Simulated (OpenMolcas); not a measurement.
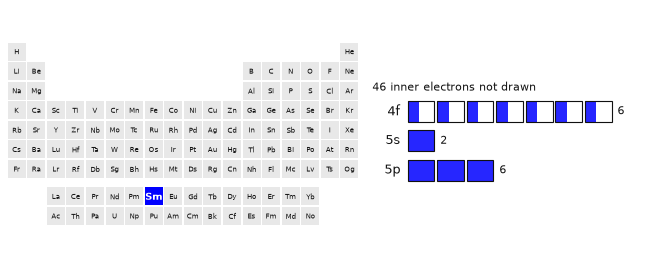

Left, the place of samarium in the periodic table; right, the outer shells of the leading configuration of the lowest level: a box for each of the 2l + 1 orbitals, shaded by the share of the shell that is filled, with the electron count at the right.

# Run report: Sm²⁺, multiconfigurational calculation (part 1 of 2)

System: Sm²⁺, among 8 point charges of −1 e at 2.91 Å, hexagonal bipyramid (D6h), axial distortion 1.19, whose field is part of the energies.
Method: state-averaged CASSCF, active space 6 electrons in the shell 4f, basis ANO-RCC-VTZP, DKH2 scalar Hamiltonian, spin-orbit coupling by RASSI with atomic mean-field integrals (OpenMolcas).

## Input
```
&GATEWAY
Coord
1

Sm 0.0 0.0 0.0
Basis=ANO-RCC-VTZP
Group=XYZ
NoMove
AngMom=0.0 0.0 0.0
AMFI
XField
4 Angstrom 0
2.910000 0.000000 0.000000 -1.000000
1.455000 2.520134 0.000000 -1.000000
1.455000 -2.520134 0.000000 -1.000000
0.000000 0.000000 3.462900 -1.000000
&SEWARD
&RASSCF
FileOrb=start.orb
Symmetry=1
Spin=7
nActEl=6 0 0
Inactive=15 12
Ras2=0 7
CIRoot=7 7 1
SDav=7
CIMx=300
Iter=120 100
PrWF=0.3
OrbListing=Nothing
MaxOrb=0
>>> COPY $Project.JobIph JOB001
&RASSCF
FileOrb=start.orb
Symmetry=1
Spin=5
nActEl=6 0 0
Inactive=15 12
Ras2=0 7
CIRoot=140 140 1
SDav=140
CIMx=300
Iter=120 100
PrWF=0.3
OrbListing=Nothing
MaxOrb=0
CIOnly
>>> COPY $Project.JobIph JOB002
&RASSCF
FileOrb=start.orb
Symmetry=1
Spin=3
nActEl=6 0 0
Inactive=15 12
Ras2=0 7
CIRoot=162 162 1
SDav=588
CIMx=300
Iter=120 100
PrWF=0.3
OrbListing=Nothing
MaxOrb=0
CIOnly
>>> COPY $Project.JobIph JOB003
&RASSCF
FileOrb=start.orb
Symmetry=1
Spin=1
nActEl=6 0 0
Inactive=15 12
Ras2=0 7
CIRoot=162 162 1
SDav=490
CIMx=300
Iter=120 100
PrWF=0.3
OrbListing=Nothing
MaxOrb=0
CIOnly
>>> COPY $Project.JobIph JOB004
&RASSI
NrOfJobIphs=3 7 86 77
1 2 3 4 5 6 7
1 2 3 4 5 6 7 8 9 10 11 12 13 14 15 16 17 18 19 20 21 22 23 24 25 26 27
28 29 30 31 32 33 34 35 36 37 38 39 40 41 42 43 44 45 46 47 48 49 50 51
52 53 54 55 56 57 58 59 60 61 62 63 64 65 66 67 68 69 70 71 72 73 74 75
76 77 78 79 80 81 82 83 84 85 86
1 2 3 4 5 6 7 8 9 10 11 12 13 14 15 16 17 18 19 20 21 22 23 24 25 26 27
28 29 30 31 32 33 34 35 36 37 38 39 40 41 42 43 44 45 46 47 48 49 50 51
52 53 54 55 56 57 58 59 60 61 62 63 64 65 66 67 68 69 70 71 72 73 74 75
76 77
IphNames
JOB001
JOB002
JOB003
EJob
SpinOrbit
DIPRint=1.0
SOCoupling=1000.0
Subsets=2
Property=9
'ANGMOM' 1 'ANGMOM' 2 'ANGMOM' 3 'MLTPL  1' 1 'MLTPL  1' 2 'MLTPL  1' 3
'AMFI' 1 'AMFI' 2 'AMFI' 3
SOProperty=3
'ANGMOM' 1 'ANGMOM' 2 'ANGMOM' 3
```

The file start.orb holds starting orbitals from an earlier step. A driver script formed the levels outside the program, from RASSI's spin-orbit matrix and the active-space energies, averaged over the components of each term or state.

Command:
```bash
OMP_NUM_THREADS=1 MOLCAS_MEM=2252 MOLCAS_PROJECT=a pymolcas a.inp > a.log  # once for each step of the input, in one work folder
```

## Log (extracts)
```
--- SEWARD ---
Basis set label: SM.ANO-RCC...8S7P5D3F2G1H.

      Electronic valence basis set:
      ------------------
      Associated Effective Charge  62.000000 au
      Associated Actual Charge     62.000000 au
      Nuclear Model: Point charge

      Shell  nPrim  nBasis  Cartesian Spherical Contaminant
         s      25       8        X
         p      22       7        X
         d      15       5                 X
         f      11       3                 X
         g       4       2                 X
         h       2       1                 X
                  Relativistic Douglas-Kroll-Hess integrals:
                    - DKH order of Hamiltonian: 2
                    - DKH order of Properties : 0
                  Atomic mean-field integrals
--- RASSCF ---
Wave function specifications:
      -----------------------------

      Number of closed shell electrons          54
      Number of electrons in active shells       6
      Max number of holes in RAS1 space          0
      Max nr of electrons in RAS3 space          0
      Number of inactive orbitals               27
      Number of active orbitals                  7
      Number of secondary orbitals              70
      Spin quantum number                      3.0
      State symmetry                             1
Orbital specifications:
      -----------------------

      Symmetry species                           1   2
                                                ag  au
      Frozen orbitals                            0   0
      Inactive orbitals                         15  12
      Active orbitals                            0   7
      RAS1 orbitals                              0   0
      RAS2 orbitals                              0   7
      RAS3 orbitals                              0   0
      Secondary orbitals                        36  34
      Deleted orbitals                           0   0
      Number of basis functions                 51  53
      Number of CSFs                             7
      Number of root(s) required                 7
      Iter CI   SX   CI       RASSCF       Energy    max ROT     max BLB   max BLB  Level Ln srch  Step   QN
          iter iter root      energy       change     param      element    value   shift minimum  type update
 Nr of preliminary CI iterations:   1
      Total energies have been shifted. Add               -10000.00 au
        1   1   14    0  -420.66590629    0.00E+00  -2.97E-02   15  18 1 -6.79E-02*  0.57   0.00    SX    NO
        2   1   13    0  -420.67166789   -5.76E-03*  1.70E-02    9  25 2  4.01E-02*  0.46   0.00    SX    NO
        3   1   13    0  -420.67335701   -1.69E-03* -1.39E-02   14  28 1  2.96E-02*  0.54   0.00    SX    NO
        4   1   13    0  -420.67429589   -9.39E-04* -9.77E-03   11  25 1 -2.23E-02*  0.48   0.00    SX    NO
        5   1   13    0  -420.67474092   -4.45E-04* -4.13E-03   10  24 1  1.66E-02*  0.52   0.57    LS   YES
        6   1   10    0  -420.67534584   -6.05E-04*  3.64E-04   10  20 2  1.24E-03*  0.50   1.02    QN   YES
        7   1    9    0  -420.67534940   -3.56E-06*  1.92E-04   10  20 2  6.14E-04*  0.50   1.53    LS   YES
        8   1    9    0  -420.67534988   -4.81E-07*  8.39E-05   10  20 2  2.83E-04*  0.50   1.00    QN   YES
        9   1    7    0  -420.67535002   -1.42E-07*  1.30E-05   10  20 2  3.63E-05   0.50   1.11    QN   YES
       10   1    5    0  -420.67535003   -2.75E-09  -3.84E-06   12  22 2 -1.11E-05   0.50   1.16    QN   YES
      Convergence after 10 iterations
       11   1    5    0  -420.67535003   -1.95E-10  -3.84E-06   12  22 2 -3.67E-06   0.50   1.16    QN   YES
      Natural orbitals and occupation numbers for root  1
      sym 2:   1.000000   1.000000   1.000000   1.000000   1.000000   1.000000  -0.000000
      Natural orbitals and occupation numbers for root  2
      sym 2:   0.000000   1.000000   1.000000   1.000000   1.000000   1.000000   1.000000
      Natural orbitals and occupation numbers for root  3
      sym 2:   1.000000   1.000000   1.000000   1.000000   1.000000  -0.000000   1.000000
::    RASSCF root number  1 Total energy: -10420.67859803
::    RASSCF root number  2 Total energy: -10420.67841376
::    RASSCF root number  3 Total energy: -10420.67496639
::    RASSCF root number  4 Total energy: -10420.67496639
::    RASSCF root number  5 Total energy: -10420.67362729
::    RASSCF root number  6 Total energy: -10420.67362729
::    RASSCF root number  7 Total energy: -10420.67325104
--- RASSCF ---
Wave function specifications:
      -----------------------------

      Number of closed shell electrons          54
      Number of electrons in active shells       6
      Max number of holes in RAS1 space          0
      Max nr of electrons in RAS3 space          0
      Number of inactive orbitals               27
      Number of active orbitals                  7
      Number of secondary orbitals              70
      Spin quantum number                      2.0
      State symmetry                             1
Orbital specifications:
      -----------------------

      Symmetry species                           1   2
                                                ag  au
      Frozen orbitals                            0   0
      Inactive orbitals                         15  12
      Active orbitals                            0   7
      RAS1 orbitals                              0   0
      RAS2 orbitals                              0   7
      RAS3 orbitals                              0   0
      Secondary orbitals                        36  34
      Deleted orbitals                           0   0
      Number of basis functions                 51  53
      Number of CSFs                           140
      Number of root(s) required               140
      Iter CI   SX   CI       RASSCF       Energy    max ROT     max BLB   max BLB  Level Ln srch  Step   QN
          iter iter root      energy       change     param      element    value   shift minimum  type update
 Nr of preliminary CI iterations:   1
        1   1    0    0-10420.47548233    0.00E+00   0.00E+00   18  34 2 -1.83E-02*  0.00   0.00    SX    NO
      Natural orbitals and occupation numbers for root  1
      sym 2:   0.755030   0.907238   0.903314   0.923204   0.903676   0.830812   0.776725
      Natural orbitals and occupation numbers for root  2
      sym 2:   0.755018   0.830815   0.904250   0.923217   0.902735   0.907222   0.776743
      Natural orbitals and occupation numbers for root  3
      sym 2:   0.926250   0.819690   0.877317   0.761169   0.792880   0.913019   0.909675
::    RASSCF root number  1 Total energy: -10420.57739759
::    RASSCF root number  2 Total energy: -10420.57739759
::    RASSCF root number  3 Total energy: -10420.57674792
::    RASSCF root number  4 Total energy: -10420.57674792
::    RASSCF root number  5 Total energy: -10420.57629877
::    RASSCF root number  6 Total energy: -10420.56290550
::    RASSCF root number  7 Total energy: -10420.56290550
::    RASSCF root number  8 Total energy: -10420.56286518
::    RASSCF root number  9 Total energy: -10420.56286518
::    RASSCF root number 10 Total energy: -10420.56277837
::    RASSCF root number 11 Total energy: -10420.56277323
::    RASSCF root number 12 Total energy: -10420.56276395
::    RASSCF root number 13 Total energy: -10420.56268074
::    RASSCF root number 14 Total energy: -10420.56258161
::    RASSCF root number 15 Total energy: -10420.56258161
::    RASSCF root number 16 Total energy: -10420.56248504
::    RASSCF root number 17 Total energy: -10420.56248504
::    RASSCF root number 18 Total energy: -10420.56244171
::    RASSCF root number 19 Total energy: -10420.56231461
::    RASSCF root number 20 Total energy: -10420.56231461
::    RASSCF root number 21 Total energy: -10420.56138232
::    RASSCF root number 22 Total energy: -10420.56138232
::    RASSCF root number 23 Total energy: -10420.55894230
::    RASSCF root number 24 Total energy: -10420.55894230
::    RASSCF root number 25 Total energy: -10420.55763833
::    RASSCF root number 26 Total energy: -10420.55754528
::    RASSCF root number 27 Total energy: -10420.55685211
::    RASSCF root number 28 Total energy: -10420.55685211
::    RASSCF root number 29 Total energy: -10420.55655614
::    RASSCF root number 30 Total energy: -10420.55655614
--- RASSCF ---
Wave function specifications:
      -----------------------------

      Number of closed shell electrons          54
      Number of electrons in active shells       6
      Max number of holes in RAS1 space          0
      Max nr of electrons in RAS3 space          0
      Number of inactive orbitals               27
      Number of active orbitals                  7
      Number of secondary orbitals              70
      Spin quantum number                      1.0
      State symmetry                             1
Orbital specifications:
      -----------------------

      Symmetry species                           1   2
                                                ag  au
      Frozen orbitals                            0   0
      Inactive orbitals                         15  12
      Active orbitals                            0   7
      RAS1 orbitals                              0   0
      RAS2 orbitals                              0   7
      RAS3 orbitals                              0   0
      Secondary orbitals                        36  34
      Deleted orbitals                           0   0
      Number of basis functions                 51  53
      Number of CSFs                           588
      Number of root(s) required               162
      Iter CI   SX   CI       RASSCF       Energy    max ROT     max BLB   max BLB  Level Ln srch  Step   QN
          iter iter root      energy       change     param      element    value   shift minimum  type update
 Nr of preliminary CI iterations:   1
        1   1    0    0-10420.46932290    0.00E+00   0.00E+00   16  32 2 -2.07E-02*  0.00   0.00    SX    NO
      Natural orbitals and occupation numbers for root  1
      sym 2:   0.852788   0.859613   0.868956   0.866919   0.868956   0.859613   0.823154
      Natural orbitals and occupation numbers for root  2
      sym 2:   0.848337   0.862851   0.866037   0.875945   0.872624   0.864666   0.809541
      Natural orbitals and occupation numbers for root  3
      sym 2:   0.848713   0.872811   0.865841   0.875966   0.862352   0.864840   0.809476
::    RASSCF root number  1 Total energy: -10420.49373216
::    RASSCF root number  2 Total energy: -10420.49366011
::    RASSCF root number  3 Total energy: -10420.49366011
::    RASSCF root number  4 Total energy: -10420.48973430
::    RASSCF root number  5 Total energy: -10420.48970798
::    RASSCF root number  6 Total energy: -10420.48970798
::    RASSCF root number  7 Total energy: -10420.48963229
::    RASSCF root number  8 Total energy: -10420.48963229
::    RASSCF root number  9 Total energy: -10420.48955652
::    RASSCF root number 10 Total energy: -10420.48937426
::    RASSCF root number 11 Total energy: -10420.48923827
::    RASSCF root number 12 Total energy: -10420.48923827
::    RASSCF root number 13 Total energy: -10420.48898222
::    RASSCF root number 14 Total energy: -10420.48898222
::    RASSCF root number 15 Total energy: -10420.48865848
::    RASSCF root number 16 Total energy: -10420.48865411
::    RASSCF root number 17 Total energy: -10420.48826525
::    RASSCF root number 18 Total energy: -10420.48826525
::    RASSCF root number 19 Total energy: -10420.48781236
::    RASSCF root number 20 Total energy: -10420.48781236
::    RASSCF root number 21 Total energy: -10420.48730958
::    RASSCF root number 22 Total energy: -10420.48730949
::    RASSCF root number 23 Total energy: -10420.48679382
::    RASSCF root number 24 Total energy: -10420.48679382
::    RASSCF root number 25 Total energy: -10420.48634452
::    RASSCF root number 26 Total energy: -10420.48634452
::    RASSCF root number 27 Total energy: -10420.48479882
::    RASSCF root number 28 Total energy: -10420.48479882
::    RASSCF root number 29 Total energy: -10420.48478678
::    RASSCF root number 30 Total energy: -10420.48477859
--- RASSCF ---
Wave function specifications:
      -----------------------------

      Number of closed shell electrons          54
      Number of electrons in active shells       6
      Max number of holes in RAS1 space          0
      Max nr of electrons in RAS3 space          0
      Number of inactive orbitals               27
      Number of active orbitals                  7
      Number of secondary orbitals              70
      Spin quantum number                      0.0
      State symmetry                             1
Orbital specifications:
      -----------------------

      Symmetry species                           1   2
                                                ag  au
      Frozen orbitals                            0   0
      Inactive orbitals                         15  12
      Active orbitals                            0   7
      RAS1 orbitals                              0   0
      RAS2 orbitals                              0   7
      RAS3 orbitals                              0   0
      Secondary orbitals                        36  34
      Deleted orbitals                           0   0
      Number of basis functions                 51  53
      Number of CSFs                           490
      Number of root(s) required               162
      Iter CI   SX   CI       RASSCF       Energy    max ROT     max BLB   max BLB  Level Ln srch  Step   QN
          iter iter root      energy       change     param      element    value   shift minimum  type update
 Nr of preliminary CI iterations:   1
        1   1    0    0-10420.42222513    0.00E+00   0.00E+00   16  32 2 -2.45E-02*  0.00   0.00    SX    NO
      Natural orbitals and occupation numbers for root  1
      sym 2:   0.862824   0.862216   0.862271   0.865447   0.862271   0.862216   0.822756
      Natural orbitals and occupation numbers for root  2
      sym 2:   0.734214   1.080527   0.751515   1.093289   0.751515   1.080527   0.508413
      Natural orbitals and occupation numbers for root  3
      sym 2:   0.367137   1.078212   0.991373   1.120653   0.771410   0.986481   0.684734
::    RASSCF root number  1 Total energy: -10420.45596038
::    RASSCF root number  2 Total energy: -10420.45348183
::    RASSCF root number  3 Total energy: -10420.45344373
::    RASSCF root number  4 Total energy: -10420.45344373
::    RASSCF root number  5 Total energy: -10420.45333641
::    RASSCF root number  6 Total energy: -10420.45333641
::    RASSCF root number  7 Total energy: -10420.45323364
::    RASSCF root number  8 Total energy: -10420.45297374
::    RASSCF root number  9 Total energy: -10420.45280092
::    RASSCF root number 10 Total energy: -10420.45280092
::    RASSCF root number 11 Total energy: -10420.45248579
::    RASSCF root number 12 Total energy: -10420.45248579
::    RASSCF root number 13 Total energy: -10420.45211483
::    RASSCF root number 14 Total energy: -10420.45210356
::    RASSCF root number 15 Total energy: -10420.45169117
::    RASSCF root number 16 Total energy: -10420.45169117
::    RASSCF root number 17 Total energy: -10420.45124877
::    RASSCF root number 18 Total energy: -10420.45124877
::    RASSCF root number 19 Total energy: -10420.45080094
::    RASSCF root number 20 Total energy: -10420.45080062
::    RASSCF root number 21 Total energy: -10420.45036745
::    RASSCF root number 22 Total energy: -10420.45036745
::    RASSCF root number 23 Total energy: -10420.44996604
::    RASSCF root number 24 Total energy: -10420.44996604
::    RASSCF root number 25 Total energy: -10420.44960385
::    RASSCF root number 26 Total energy: -10420.44960384
::    RASSCF root number 27 Total energy: -10420.44700567
::    RASSCF root number 28 Total energy: -10420.44699818
::    RASSCF root number 29 Total energy: -10420.44699818
::    RASSCF root number 30 Total energy: -10420.44698025
```

(Continued in part 2.) Outcome of the run: converged.

The OpenMolcas run behind this took 2 min of wall time on one thread (processor not recorded).
